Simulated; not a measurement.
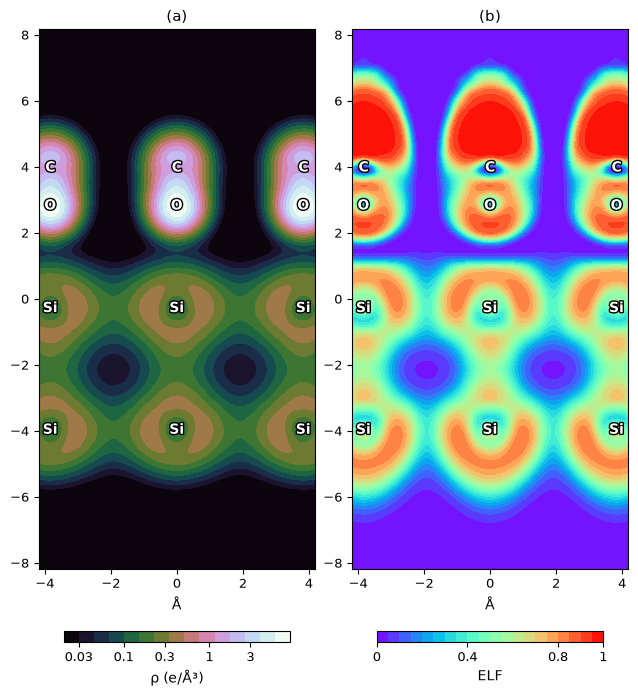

Figure. Si6CO (slab). (a) valence charge density (pseudo); (b) ELF on the (010) plane of the calculation cell, a cut from vacuum to vacuum.

A point of a scan over the structure, not its minimum; not relaxed (largest force 1.7 eV/Å); PAW files of the earlier set (soft_1).

Level of theory: DFT PBE+D3(BJ), scalar-relativistic, plane waves, PAW.

The density is the valence pseudo-density of a PAW calculation; it isn't the true density close to the nuclei.

What do the fields say about this system?

Answer.
- The section cuts through Si, O and C sites.
- C–O (1.15 Å): the density is about 3.9 e/Å³ at the midpoint; the ELF peaks at about 0.85 between the atoms.
- The density dies away to nearly zero in the vacuum.
- The ELF also peaks beside O, away from the bonds: lone-pair regions.

Metal or insulator at this level of theory?

Answer. It is gapless in this calculation (a metal or semimetal).

The PBE+D3(BJ) single point behind this (8 atoms in its input) took 21 s of wall time on one thread of Arm Neoverse V2, with a peak memory of 0.52 GiB. The host was shared, so the time is rough. The program was a development build.
